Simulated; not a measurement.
Geometry relaxation of SiH$_{3}$

System: SiH$_{3}$, multiplicity 2.
Method: UKS PBE0-D4/def2-TZVP.

Figures and captions count atoms from 1; the log counts them from 0 in places.

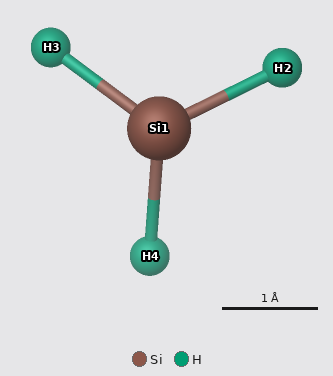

*The input geometry (ball-and-stick view, seen on its broad side; atoms are numbered from 1 in the order of the input).*

Bond lengths as drawn: H–Si 1.49 Å.

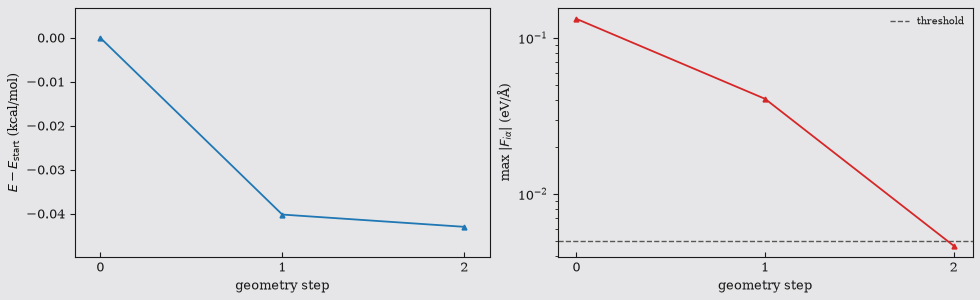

*Progress of the relaxation, step by step (the first geometry is step 0 here and step 1 in the log).*

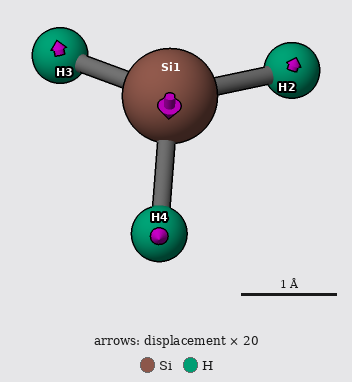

*The starting structure with the displacements as pink arrows, magnified 20 times (ball-and-stick view, seen at a tilt). The two geometries are laid on each other by the best rigid fit.*

After 2 geometry steps the energy has fallen by 0.04 kcal/mol. The largest force component goes from 0.13 to 0.0047 eV/Å. The atom that moves furthest after the best rigid fit is Si1 (0.018 Å). Largest moves by element: Si 0.018 Å, H 0.010 Å. (Atoms are counted from 1 in the order of the input.)

The input that produced these results follows, with the program's output.

### Input file
```yaml
crystal:
  periodic: [false, false, false]
  atoms:
    - {symbol: Si, position_ang: [-2.093037, 0.428944, 0.707593]}
    - {symbol: H, position_ang: [-1.949875, 0.085253, -0.731114]}
    - {symbol: H, position_ang: [-1.061999, 1.416073, 1.122190]}
    - {symbol: H, position_ang: [-3.455663, 0.971597, 0.973089]}
basis:
  gaussian: {orbitals: def2-TZVP}
magnetization: {spin_polarized: true, initial_magnetization: 1}
hamiltonian: {xc: pbe0, dispersion: d4}
relax: {f_tol: 0.005, max_steps: 200}
```

Run as:
```bash
dft run in.yaml --threads 8 --pin off --events-out ev --progress --plain --max-ram 19148MiB
```

### Output
```
Functional definition: PBE0
  name "PBE0"
  cite "Adamo & Barone, J. Chem. Phys. 110, 6158 (1999) doi:10.1063/1.478522"
  cite "Perdew, Burke & Ernzerhof, Phys. Rev. Lett. 77, 3865 (1996) doi:10.1103/PhysRevLett.77.3865"
  parent pbe
  parameter a = 0.25
  parameter kappa = 0.804
  parameter beta = 0.06672455060314922
  exchange = (1 - a)*pbe_x(kappa = kappa, mu = beta*pi^2/3) + a*exact_x
  correlation = pbe_c(beta = beta)
400 factors; their error is unknown
mean field evaluation 1: about -7921.0857 eV, gradient 6.5e0 eV
mean field evaluation 2: about -7921.3907 eV, gradient 2.5e0 eV
mean field evaluation 4: about -7921.4367 eV, gradient 8.6e-2 eV
mean field evaluation 8: about -7921.4699 eV, gradient 2.4e-3 eV
mean field -7921.46985973 eV, -291.1086479801 hartree, gradient 2.0e-5 eV, S^2 0.752886; 0 other end points of the search recorded, 0 dependent functions left out
the calculation of the forces begins
reference -7921.46988616 eV, -291.1086489511 hartree; 9, 8 occupied and 46, 47 virtual orbitals, 400 factors
relax step   1: F+E_penalty+E_count = -7921.49789725 eV  Δ(F+E_penalty+E_count) = +0.000e0 eV  max|allowed force component| = 1.325e-1 eV/Å  Δτ_max = 0.0000 Å  (23 SCF iters, accepted)
these checks for a lower state are left out or cut short: starts, cluster_reference, orbital_swaps, neighbouring_geometries, increment
400 factors; their error is unknown
mean field evaluation 16: about -7921.4386 eV, gradient 2.1e-3 eV
mean field -7921.47162139 eV, -291.1087127199 hartree, gradient 4.7e-5 eV, S^2 0.753018; 0 other end points of the search recorded, 0 dependent functions left out
the calculation of the forces begins
reference -7921.47164794 eV, -291.1087136954 hartree; 9, 8 occupied and 46, 47 virtual orbitals, 400 factors
relax step   2: F+E_penalty+E_count = -7921.49964008 eV  Δ(F+E_penalty+E_count) = -1.743e-3 eV  max|allowed force component| = 4.075e-2 eV/Å  Δτ_max = 0.0202 Å  (25 SCF iters, accepted)
these checks for a lower state are left out or cut short: starts, cluster_reference, orbital_swaps, neighbouring_geometries, increment
400 factors; their error is unknown
mean field -7921.47174114 eV, -291.1087171204 hartree, gradient 1.7e-5 eV, S^2 0.752998; 0 other end points of the search recorded, 0 dependent functions left out
the calculation of the forces begins
reference -7921.47176766 eV, -291.1087180951 hartree; 9, 8 occupied and 46, 47 virtual orbitals, 400 factors
relax step   3: F+E_penalty+E_count = -7921.49976131 eV  Δ(F+E_penalty+E_count) = -1.212e-4 eV  max|allowed force component| = 4.668e-3 eV/Å  Δτ_max = 0.0034 Å  (22 SCF iters, accepted)
400 factors; their error is unknown
mean field evaluation 32: about -7921.4716 eV, gradient 1.2e-1 eV
mean field -7921.47174114 eV, -291.1087171204 hartree, gradient 1.7e-5 eV, S^2 0.752998; 1 other end points of the search recorded, 0 dependent functions left out
the calculation of the forces begins
reference -7921.47176766 eV, -291.1087180951 hartree; 9, 8 occupied and 46, 47 virtual orbitals, 400 factors
Total energy: -7921.49978783 eV, -291.1097478174 hartree
Atom 0 at    -2.099004     0.443863     0.700414 Å, force    -0.002564     0.002023    -0.000019 eV/Å
Atom 1 at    -1.944879     0.079300    -0.731993 Å, force    -0.000376     0.000632     0.001742 eV/Å
Atom 2 at    -1.054502     1.412243     1.124385 Å, force    -0.001728    -0.001169    -0.000628 eV/Å
Atom 3 at    -3.462189     0.966461     0.978953 Å, force     0.004668    -0.001487    -0.001096 eV/Å
Dipole moment:     0.000839    -0.005589     0.003613 e Å
```

### Trajectory as extended XYZ (Å, eV, eV/Å), 3 frames, from step=1 to step=3
```
4
Properties=species:S:1:pos:R:3:forces:R:3 step=1 energy=-7921.49790
Si   -2.0930    0.4289    0.7076   -0.1081   0.1325  -0.0322
H    -1.9499    0.0853   -0.7311    0.0271  -0.0376  -0.0008
H    -1.0620    1.4161    1.1222    0.0349  -0.0309   0.0137
H    -3.4557    0.9716    0.9731    0.0461  -0.0641   0.0193
4
Properties=species:S:1:pos:R:3:forces:R:3 step=2 energy=-7921.49964
Si   -2.0994    0.4461    0.6991   -0.0152   0.0016   0.0074
H    -1.9437    0.0778   -0.7330   -0.0063   0.0113   0.0148
H    -1.0523    1.4120    1.1251   -0.0193  -0.0060  -0.0084
H    -3.4652    0.9660    0.9806    0.0407  -0.0069  -0.0138
4
Properties=species:S:1:pos:R:3:forces:R:3 step=3 energy=-7921.49976
Si   -2.0990    0.4439    0.7004   -0.0026   0.0020   0.0000
H    -1.9449    0.0793   -0.7320   -0.0004   0.0006   0.0017
H    -1.0545    1.4122    1.1244   -0.0017  -0.0012  -0.0006
H    -3.4622    0.9665    0.9790    0.0047  -0.0015  -0.0011
```

### Results in brief

```csv
quantity,value
outcome,converged
total energy,−7921.4998 eV
mean-field energy,−7921.4718 eV
dispersion energy,−0.0280 eV
⟨S²⟩,0.753
SCF solution under orbital rotations,stable
largest force (length of the vector) at the end,0.005 eV/Å
dipole moment,0.03 D
hardware,"8 threads of Oxide Virtual Turin-like, 27 GiB of memory available, shared host"
wall time,1.5 s (CPU time 4.8 s)
peak memory,0.54 GiB
```
